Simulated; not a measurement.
# Single-point calculation of FeNiGe

The run: single-point calculation of FeNiGe (P6₃/mmc, 6 atoms in the cell). Method and program: DFT, PBE, plane waves, PAW, spin-polarised.

The structure was made by a generator, so it may or may not be a known phase. Figures and captions count atoms from 1; the log counts them from 0 in places.

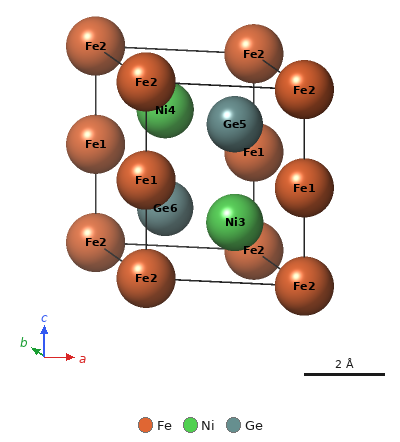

The structure as given in the input (spheres-only view of the cell of the calculation, seen slightly off an axis; atoms are numbered from 1 in the order of the input). An atom can appear more than once, as a periodic image.

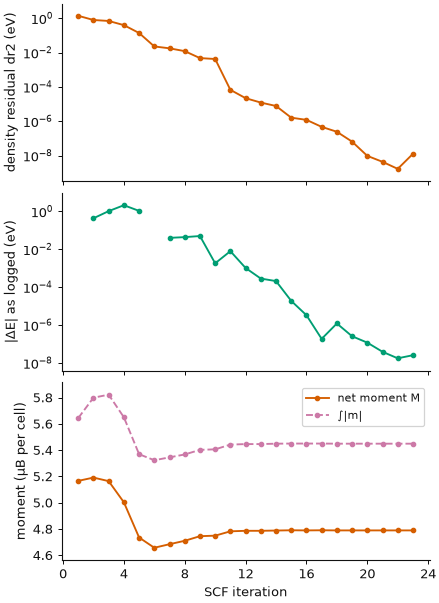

Convergence of the self-consistent field: density residual dr2, size of the energy change and magnetic moment against the SCF iteration. The residual comes down, with one marked jump up, by a factor of about 8, at step 23. The net moment goes from 5.2 to 4.8 μB per cell.

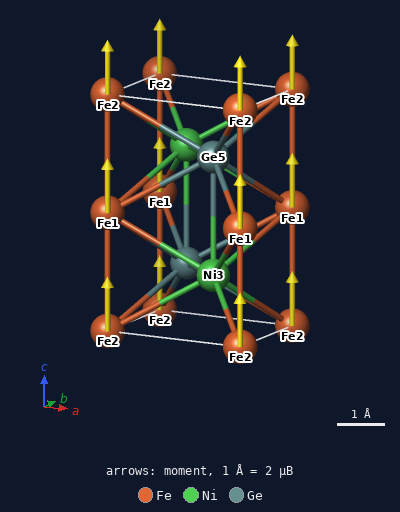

Magnetic moments of the sites as yellow arrows (ball-and-stick view of the cell of the calculation, seen slightly off an axis; atoms are numbered from 1 in the order of the input); small moments hardly show. The run is collinear, so the axis drawn is arbitrary. Site moments: Fe1, Fe2 (2.36 μB); Ni3, Ni4 (0.13 μB). They are counted near the atoms and needn't add up to the moment of the cell.

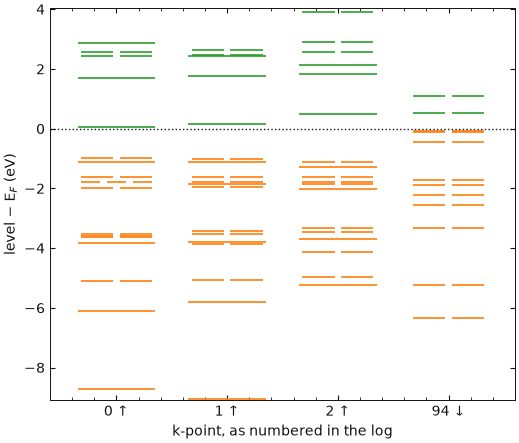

Kohn–Sham levels near the Fermi level (dotted) at the few k-points that the log prints; levels within 0.02 eV of each other stand side by side. The system is metallic on the full mesh.

The input and output of the run follow.

## Input file
```yaml
crystal:
  lattice:
    - [4.0801503419, 0.0, 0.0]
    - [-2.040075171, 3.5335138474, 0.0]
    - [0.0, 0.0, 5.0985918111]
  atoms:
    - { symbol: Fe, position: [0.0, 0.0, 0.5], spin: 2.56 }
    - { symbol: Fe, position: [0.0, 0.0, 0.0], spin: 2.56 }
    - { symbol: Ni, position: [0.6666666667, 0.3333333333, 0.25], spin: 0.13 }
    - { symbol: Ni, position: [0.3333333333, 0.6666666667, 0.75], spin: 0.13 }
    - { symbol: Ge, position: [0.6666666667, 0.3333333333, 0.75] }
    - { symbol: Ge, position: [0.3333333333, 0.6666666667, 0.25] }
basis:
  ecutwfc: 420
kpoints:
  mp_grid: { grid: [12, 12, 8] }
hamiltonian:
  xc: pbe
scf:
  occupations: { method: gaussian, width: 0.1 }
  mixing: { algorithm: anderson, beta: 0.2 }
output:
  forces: true
  eigenvalues: true
  stress: true
magnetization:
  spin_polarized: true
```

Command:
```bash
dft run input.yaml --threads 1 --pin off --max-ram 2560MiB --backend cpu --events-out ev --progress --plain --runs-dir out
```

## Output
```
Engine: dft, aarch64-unknown-linux-gnu
Pseudopotentials: kind: paw
Pseudopotential: Fe, paw, valence charge 16, recommended cutoff 420 eV (normal), Fe.paw
Pseudopotential: Ni, paw, valence charge 18, recommended cutoff 420 eV (normal), Ni.paw
Pseudopotential: Ge, paw, valence charge 14, recommended cutoff 420 eV (normal), Ge.paw
Functional definition: PBE
  parameter kappa = 0.804
  parameter beta = 0.06672455060314922
  exchange = pbe_x(kappa = kappa, mu = beta*pi^2/3)
  correlation = pbe_c(beta = beta)
Crystal: 6 atoms, lattice volume = 73.508 Å³
Basis set: ecut = 420 eV, 1421 PW (Γ), exchange–correlation on 60×60×72 points (8 copies of the dense FFT grid, shifted against one another)
Bands: 61, of which v1, the nominal top of the filled ones, is band 48 counted from 1 (47 counted from 0)
Symmetry: 24 space group operations
Space group: P63/mmc (ITA 194), of the structure as read, at distance tolerance 4.2e-5 Å
Magnetic group: BNS 194.263 (UNI 1493), of the structure as read, at distance tolerance 4.2e-5 Å
k-points: 95 of 1152
Non-local potential: Fe, projectors of the file, l = 0: 3, l = 1: 2, l = 2: 3, l = 3: 1
Non-local potential: Ni, projectors of the file, l = 0: 3, l = 1: 2, l = 2: 3, l = 3: 1
Non-local potential: Ge, projectors of the file, l = 0: 2, l = 1: 2, l = 2: 3, l = 3: 1
PAW form: soft (Blöchl's): semilocal exchange-correlation on the pseudo side does not see the compensation charge
PAW one-centre angular grid: Fe, 590 points (default); XC on 64 Gauss nodes
PAW one-centre angular grid: Ni, 590 points (default); XC on 64 Gauss nodes
PAW one-centre angular grid: Ge, 590 points (default); XC on 64 Gauss nodes
Initial density: superposition of atomic densities (chi_scale 0.1, normalization cell)
Starting moments: Σ|m| = 5.38 μB on 4 of 6 sites
Initial wavefunctions: pseudopotential atomic-orbital guess
Functional: x = pbe(κ = 0.804, μ = 0.2195149727645171), c = pbe(β = 0.06672455060314922)
iter 1 solved again at ethr=1.46e-3 eV; its pass at ethr=3.10e-3 eV (dr2=1.40e0 eV) is discarded
SCF iter   1: F=—  HF=-29226.654281 eV  |F-HF|=—  |Δ(HF+E_count)|=         —  Δρ=4.16e-2 (↑1.86e-2 ↓4.16e-2)  dr2=1.40e0  dr2_m=1.95e-1  M=5.166 μB ∫|m|=5.644 μB  β_m=0.80  ethr=1.46e-3  ⟨swp⟩=1.8  Hψ=49451  notcnv=0
Mixer restart at iter 1: flushing history
preconditioner: auto → Kerker (q_TF=auto, 2.852 Å⁻¹)  [metal: Δε(μ)=0.003 eV  Ē_g=14.025 eV  σ=0.100 eV  W_gap=0.02  n_scr=22 (ndim 8)  ℏωp=34.6 eV  f_vac=0.000  D(μ)=6.08/eV (n_scr^D=72)]
spin=Collinear: Kerker preconditioning applied to the charge; magnetization (m = ρ↑ − ρ↓) channel mixes plain (no charge-response kernel on spin).
SCF iter   2: F=—  HF=-29227.090091 eV  |F-HF|=—  |Δ(HF+E_count)|=   4.36e-1  Δρ=2.32e-2 (↑1.66e-2 ↓2.32e-2)  dr2=7.96e-1  dr2_m=4.11e-2  M=5.191 μB ∫|m|=5.799 μB  β_m=0.80  ethr=1.46e-3  ⟨swp⟩=2.0  Hψ=13918  notcnv=0  κ⁻¹=1.0e0(r=1)
SCF iter   3: F=—  HF=-29228.129432 eV  |F-HF|=—  |Δ(HF+E_count)|=    1.04e0  Δρ=1.70e-2 (↑1.55e-2 ↓1.70e-2)  dr2=6.99e-1  dr2_m=3.44e-3  M=5.164 μB ∫|m|=5.822 μB  β_m=0.80  ethr=8.29e-4  ⟨swp⟩=2.0  Hψ=14357  notcnv=0  defer=288  κ⁻¹=7.9e-3(r=2)
SCF iter   4: F=—  HF=-29230.260112 eV  |F-HF|=—  |Δ(HF+E_count)|=    2.13e0  Δρ=1.04e-2 (↑1.04e-2 ↓1.02e-2)  dr2=4.00e-1  dr2_m=2.70e-3  M=5.003 μB ∫|m|=5.650 μB  β_m=0.80  ethr=7.28e-4  ⟨swp⟩=2.2  Hψ=17290  notcnv=0  defer=876  κ⁻¹=4.1e-4(r=3)
SCF iter   5: F=—  HF=-29231.327027 eV  |F-HF|=—  |Δ(HF+E_count)|=    1.07e0  Δρ=6.58e-3 (↑6.58e-3 ↓6.26e-3)  dr2=1.39e-1  dr2_m=4.94e-3  M=4.735 μB ∫|m|=5.369 μB  β_m=0.80  ethr=4.17e-4  ⟨swp⟩=3.0  Hψ=23154  notcnv=0  defer=999  κ⁻¹=8.8e-5(r=4)
SCF iter   6: F=—  HF=-29231.125039 eV  |F-HF|=—  |Δ(HF+E_count)|=         —  Δρ=5.15e-3 (↑4.71e-3 ↓5.15e-3)  dr2=2.29e-2  dr2_m=5.73e-3  M=4.657 μB ∫|m|=5.323 μB  β_m=0.80  ethr=1.45e-4  ⟨swp⟩=2.0  Hψ=17925  notcnv=0  defer=992
Mixer restart at iter 6: flushing history
SCF iter   7: F=—  HF=-29231.165403 eV  |F-HF|=—  |Δ(HF+E_count)|=   4.04e-2  Δρ=3.93e-3 (↑3.77e-3 ↓3.93e-3)  dr2=1.78e-2  dr2_m=1.14e-3  M=4.684 μB ∫|m|=5.345 μB  β_m=0.80  ethr=2.39e-5  ⟨swp⟩=1.5  Hψ=13196  notcnv=0  defer=991  κ⁻¹=1.0e0(r=1)
SCF iter   8: F=—  HF=-29231.209537 eV  |F-HF|=—  |Δ(HF+E_count)|=   4.41e-2  Δρ=3.19e-3 (↑2.85e-3 ↓3.19e-3)  dr2=1.22e-2  dr2_m=7.94e-5  M=4.710 μB ∫|m|=5.367 μB  β_m=0.80  ethr=1.85e-5  ⟨swp⟩=2.1  Hψ=17611  notcnv=0  defer=1000  κ⁻¹=1.0e-2(r=2)
SCF iter   9: F=—  HF=-29231.259896 eV  |F-HF|=—  |Δ(HF+E_count)|=   5.04e-2  Δρ=1.95e-3 (↑1.67e-3 ↓1.95e-3)  dr2=4.80e-3  dr2_m=2.97e-4  M=4.745 μB ∫|m|=5.402 μB  β_m=0.80  ethr=1.27e-5  ⟨swp⟩=2.0  Hψ=21759  notcnv=0  defer=1007  κ⁻¹=2.2e-4(r=3)
SCF iter  10: F=—  HF=-29231.261729 eV  |F-HF|=—  |Δ(HF+E_count)|=   1.83e-3  Δρ=1.85e-3 (↑1.52e-3 ↓1.85e-3)  dr2=4.25e-3  dr2_m=2.57e-4  M=4.749 μB ∫|m|=5.406 μB  β_m=0.80  ethr=5.00e-6  ⟨swp⟩=1.0  Hψ=11600  notcnv=0  defer=1007  κ⁻¹=2.0e-4(r=4)
SCF iter  11: F=—  HF=-29231.269739 eV  |F-HF|=—  |Δ(HF+E_count)|=   8.01e-3  Δρ=3.28e-4 (↑2.42e-4 ↓3.28e-4)  dr2=6.78e-5  dr2_m=1.16e-5  M=4.782 μB ∫|m|=5.442 μB  β_m=0.80  ethr=4.43e-6  ⟨swp⟩=2.0  Hψ=15512  notcnv=0  defer=1007  κ⁻¹=7.1e-6(r=5)
SCF iter  12: F=—  HF=-29231.270781 eV  |F-HF|=—  |Δ(HF+E_count)|=   1.04e-3  Δρ=1.18e-4 (↑1.13e-4 ↓1.18e-4)  dr2=2.22e-5  dr2_m=6.65e-8  M=4.786 μB ∫|m|=5.446 μB  β_m=0.80  ethr=7.06e-8  ⟨swp⟩=2.0  Hψ=20479  notcnv=0  defer=1007  κ⁻¹=1.1e-6(r=6)
SCF iter  13: F=—  HF=-29231.271067 eV  |F-HF|=—  |Δ(HF+E_count)|=   2.86e-4  Δρ=1.00e-4 (↑8.13e-5 ↓1.00e-4)  dr2=1.23e-5  dr2_m=2.63e-7  M=4.786 μB ∫|m|=5.446 μB  β_m=0.80  ethr=2.31e-8  ⟨swp⟩=2.0  Hψ=20381  notcnv=0  defer=1007  κ⁻¹=8.0e-7(r=7)
SCF iter  14: F=—  HF=-29231.271278 eV  |F-HF|=—  |Δ(HF+E_count)|=   2.11e-4  Δρ=8.05e-5 (↑7.68e-5 ↓8.05e-5)  dr2=7.78e-6  dr2_m=3.66e-7  M=4.788 μB ∫|m|=5.449 μB  β_m=0.80  ethr=1.28e-8  ⟨swp⟩=2.0  Hψ=20589  notcnv=0  defer=1007  κ⁻¹=1.2e-6(r=7)
SCF iter  15: F=—  HF=-29231.271297 eV  |F-HF|=—  |Δ(HF+E_count)|=   1.90e-5  Δρ=4.15e-5 (↑3.69e-5 ↓4.15e-5)  dr2=1.62e-6  dr2_m=1.10e-8  M=4.790 μB ∫|m|=5.450 μB  β_m=0.80  ethr=8.11e-9  ⟨swp⟩=2.0  Hψ=15840  notcnv=0  defer=1007  κ⁻¹=1.7e-6(r=7)
SCF iter  16: F=—  HF=-29231.271301 eV  |F-HF|=—  |Δ(HF+E_count)|=   3.33e-6  Δρ=2.48e-5 (↑2.48e-5 ↓2.45e-5)  dr2=1.21e-6  dr2_m=7.04e-9  M=4.789 μB ∫|m|=5.450 μB  β_m=0.80  ethr=1.68e-9  ⟨swp⟩=2.0  Hψ=20741  notcnv=0  defer=1007  κ⁻¹=5.2e-6(r=7)
SCF iter  17: F=—  HF=-29231.271301 eV  |F-HF|=—  |Δ(HF+E_count)|=   1.88e-7  Δρ=1.97e-5 (↑1.30e-5 ↓1.97e-5)  dr2=4.73e-7  dr2_m=1.61e-8  M=4.790 μB ∫|m|=5.450 μB  β_m=0.80  ethr=1.26e-9  ⟨swp⟩=2.0  Hψ=15691  notcnv=0  defer=1007  κ⁻¹=1.6e-6(r=7)
SCF iter  18: F=—  HF=-29231.271302 eV  |F-HF|=—  |Δ(HF+E_count)|=   1.22e-6  Δρ=1.02e-5 (↑1.02e-5 ↓9.41e-6)  dr2=2.45e-7  dr2_m=2.09e-9  M=4.789 μB ∫|m|=5.449 μB  β_m=0.80  ethr=4.93e-10  ⟨swp⟩=2.0  Hψ=19014  notcnv=0  defer=1007  κ⁻¹=1.7e-4(r=7)
SCF iter  19: F=—  HF=-29231.271302 eV  |F-HF|=—  |Δ(HF+E_count)|=   2.58e-7  Δρ=5.64e-6 (↑5.19e-6 ↓5.64e-6)  dr2=6.50e-8  dr2_m=1.49e-9  M=4.789 μB ∫|m|=5.449 μB  β_m=0.80  ethr=2.55e-10  ⟨swp⟩=2.1  Hψ=16281  notcnv=0  defer=1007  κ⁻¹=5.3e-5(r=7)
SCF iter  20: F=—  HF=-29231.271302 eV  |F-HF|=—  |Δ(HF+E_count)|=   1.19e-7  Δρ=2.90e-6 (↑2.52e-6 ↓2.90e-6)  dr2=9.65e-9  dr2_m=3.81e-10  M=4.789 μB ∫|m|=5.449 μB  β_m=0.80  ethr=6.77e-11  ⟨swp⟩=2.0  Hψ=20562  notcnv=0  defer=1007  κ⁻¹=5.9e-5(r=7)
SCF iter  21: F=—  HF=-29231.271302 eV  |F-HF|=—  |Δ(HF+E_count)|=   3.91e-8  Δρ=2.02e-6 (↑2.02e-6 ↓1.95e-6)  dr2=4.35e-9  dr2_m=2.20e-10  M=4.789 μB ∫|m|=5.449 μB  β_m=0.80  ethr=1.01e-11  ⟨swp⟩=2.0  Hψ=17974  notcnv=0  defer=1007  κ⁻¹=1.6e-5(r=7)
SCF iter  22: F=—  HF=-29231.271302 eV  |F-HF|=—  |Δ(HF+E_count)|=   1.77e-8  Δρ=1.14e-6 (↑8.95e-7 ↓1.14e-6)  dr2=1.69e-9  dr2_m=6.55e-11  M=4.789 μB ∫|m|=5.449 μB  β_m=0.80  ethr=4.53e-12  ⟨swp⟩=2.0  Hψ=20739  notcnv=0  defer=1007  κ⁻¹=1.9e-5(r=7)
SCF iter  23: F=-29231.271302 eV  HF=-29231.271302 eV  |F-HF|=1.20e-8  |Δ(HF+E_count)|=   2.58e-8  Δρ=2.80e-6 (↑1.94e-6 ↓2.80e-6)  dr2=1.27e-8  dr2_m=1.59e-10  M=4.789 μB ∫|m|=5.449 μB  ethr=1.76e-12  ⟨swp⟩=6.3  Hψ=44817  notcnv=0
SCF 1 converged in 23 iterations: F = -29231.271302 eV  dr2 = 1.27e-8
  greatest PAW one-centre occupation: 1.002 electrons in one spin orbital (limit 2), on the Fe atom at site 1 (counted from 0), in its partial waves of l = 1
this state was not tested for a lower state beside it, because the mixer in use, unlike msr1, does not test its closes by its own steps (another_mixer; see scf.mixing.algorithm and scf.lower_state_search)
SCF converged after 23 iterations
Magnetization: 4.7890 μB (50.3945 up, 45.6055 down)
Absolute magnetization: 5.4585 μB (∫|ρ↑−ρ↓|, with the PAW one-centre terms)
Spin contamination: 0.2716 ħ² per cell (⟨S²⟩ above its minimum at these occupations)
Per-site moments (μB) at R_I (Å): [(2.360815504705208, 1.051584561039375), (2.360815504705207, 1.051584561039375), (0.13389494225747245, 0.9717163080274598), (0.13389494225747245, 0.9717163080274598), (-0.04090132116317285, 0.9717163080274598), (-0.040901321163173146, 0.9717163080274598)]
Free energy (F): -29231.271302 eV
Harris-Foulkes:  -29231.271302 eV  (|F-HF|=1.20e-8)
Internal energy: -29231.239284 eV  (E = F + TS)
E sigma→0 (E₀):  -29231.255293 eV
Entropy (-TS):   -0.032018 eV (-5.336 meV/atom)
Fermi energy:    17.470773 eV
--- Per-component energies (eV) ---
  E_band       = -1129.947233
  E_kinetic    = 1495.165124
  E_local      = -15314.707417  (includes V_loc(G=0)·N_el)
  E_nonlocal   = 2560.610177
  E_hartree    = 6539.349633
  E_xc         = -557.612221
  E_vxc        = -653.343110  (∫ρ·V_xc dr)
  E_paw        = -10044.677603  (= ΣΔE_a)
  E_vpaw       = -2296.360024  (= ΣTr[D̂ρ^β])
  E_aug_tail   = 0.003366  (compensation charges beyond the density's cutoff)
  E_ewald      = -13909.370344
  E_smearing   = -0.032018  (= −TS)
  E_closure    = 0.000000  (closes the sum)
  Σ components = -29231.271302   (vs F -29231.271302, Δ=0.00e0)
--- Forces (eV/Å), atoms counted from 1 ---
  atom   1  Fe     0.00000000    -0.00000000     0.00000000
  atom   2  Fe     0.00000000    -0.00000000    -0.00000000
  atom   3  Ni     0.00000000     0.00000000     0.00000000
  atom   4  Ni    -0.00000000    -0.00000000     0.00000000
  atom   5  Ge     0.00000000     0.00000000     0.00000000
  atom   6  Ge    -0.00000000    -0.00000000     0.00000000
  max |Σ_I F_I| component: 4.63e-17 eV/Å
--- Stress (GPa, compression-positive) ---
        0.003658      -0.000000       0.000000
       -0.000000       0.003658       0.000000
        0.000000       0.000000       0.011338
  P = ⅓ Tr σ = 0.0062 GPa (0.062 kbar)
--- Band table (eV; the first three rows and the last of 190) ---
  k-point 0 ↑: bands = ["-86.0240", "-86.0238", "-70.9105", "-70.8891", "-46.4921", "-46.4921", "-46.4912", "-46.4912", "-46.3345", "-46.3315", "-37.0072", "-37.0023", "-37.0023", "-36.9826", "-36.9826", "-36.8138", "-7.3025", "-7.2942", "-7.2797", "-7.2797", "-7.2522", "-7.2522", "-7.2400", "-7.2400", "-7.2392", "-7.2392", "4.8646", "8.7638", "11.3547", "12.3837", "12.3837", "13.6272", "13.8299", "13.8299", "13.8605", "13.8605", "13.9354", "13.9354", "15.4760", "15.4760", "15.6734", "15.6734", "15.6759", "15.8385", "15.8385", "16.3624", "16.5043", "16.5043", "17.5194", "19.1683", "19.9144", "19.9144", "20.0222", "20.0222", "20.3432", "21.6375", "21.6379", "21.6379", "25.9041", "25.9041", "26.4588"]
  k-point 1 ↑: bands = ["-86.0240", "-86.0238", "-70.9097", "-70.8899", "-46.4921", "-46.4921", "-46.4912", "-46.4912", "-46.3344", "-46.3316", "-37.0015", "-37.0015", "-36.9999", "-36.9834", "-36.9834", "-36.8212", "-7.3017", "-7.2941", "-7.2790", "-7.2790", "-7.2542", "-7.2542", "-7.2391", "-7.2391", "-7.2389", "-7.2389", "4.9534", "8.4250", "11.6501", "12.4126", "12.4126", "13.5984", "13.5984", "13.6723", "13.9508", "13.9508", "14.0347", "14.0347", "15.5113", "15.5113", "15.6126", "15.6783", "15.6783", "15.8405", "15.8405", "16.3435", "16.4684", "16.4684", "17.6319", "19.2457", "19.9070", "19.9450", "19.9450", "20.1189", "20.1189", "21.5448", "21.5448", "22.0971", "25.0322", "25.0322", "26.0772"]
  k-point 2 ↑: bands = ["-86.0240", "-86.0239", "-70.9073", "-70.8922", "-46.4920", "-46.4920", "-46.4913", "-46.4913", "-46.3341", "-46.3320", "-36.9994", "-36.9994", "-36.9855", "-36.9855", "-36.9791", "-36.8423", "-7.2998", "-7.2939", "-7.2768", "-7.2768", "-7.2585", "-7.2585", "-7.2381", "-7.2381", "-7.2376", "-7.2376", "5.2172", "7.7105", "12.2498", "12.4985", "12.4985", "13.3288", "13.3288", "13.7614", "13.9947", "13.9947", "14.1407", "14.1407", "15.4603", "15.6043", "15.6043", "15.6932", "15.6932", "15.8513", "15.8513", "16.1868", "16.3665", "16.3665", "17.9654", "19.2906", "19.5870", "20.0370", "20.0370", "20.3671", "20.3671", "21.3614", "21.3614", "22.7417", "23.8884", "23.8884", "25.4003"]
  k-point 94 ↓: bands = ["-85.8357", "-85.8357", "-68.2097", "-68.2097", "-46.3011", "-46.3011", "-46.3010", "-46.3010", "-46.1682", "-46.1682", "-34.3532", "-34.3532", "-34.3530", "-34.3530", "-34.3050", "-34.3050", "-7.3049", "-7.3049", "-7.2771", "-7.2771", "-7.2734", "-7.2734", "-7.2541", "-7.2541", "-7.2529", "-7.2529", "7.9819", "7.9819", "11.1324", "11.1324", "12.2183", "12.2183", "14.1369", "14.1369", "14.9303", "14.9303", "15.2397", "15.2397", "15.5833", "15.5833", "15.7370", "15.7370", "17.0344", "17.0344", "17.3521", "17.3521", "17.3764", "17.3764", "17.9999", "17.9999", "18.5620", "18.5620", "22.9263", "22.9263", "23.6800", "23.6800", "25.3544", "25.3544", "26.2129", "26.2129", "26.7729"]
```

## Key numbers

- outcome: converged
- space group (tolerance 0.01 Å): P6₃/mmc (194)
- electrons treated: 96
- free energy: −29231.2713 eV
- Fermi energy: 17.471 eV
- gap on the k-point mesh: none (metallic)
- net moment of the cell: 4.79 μB
- integrated absolute moment: 5.46 μB
- pressure: 0.01 GPa
- largest force (length of the vector): under 0.001 eV/Å
- hardware: 1 thread of Arm Neoverse V1, 24 GiB of memory available, shared host
- wall time: 2.2 min
- peak memory: 0.9 GiB

## Notes

Settings chosen away from the usual ones: scf.mixing.algorithm set to anderson; scf.mixing.beta set to 0.2. The program warns: the state was not tested for a lower one.
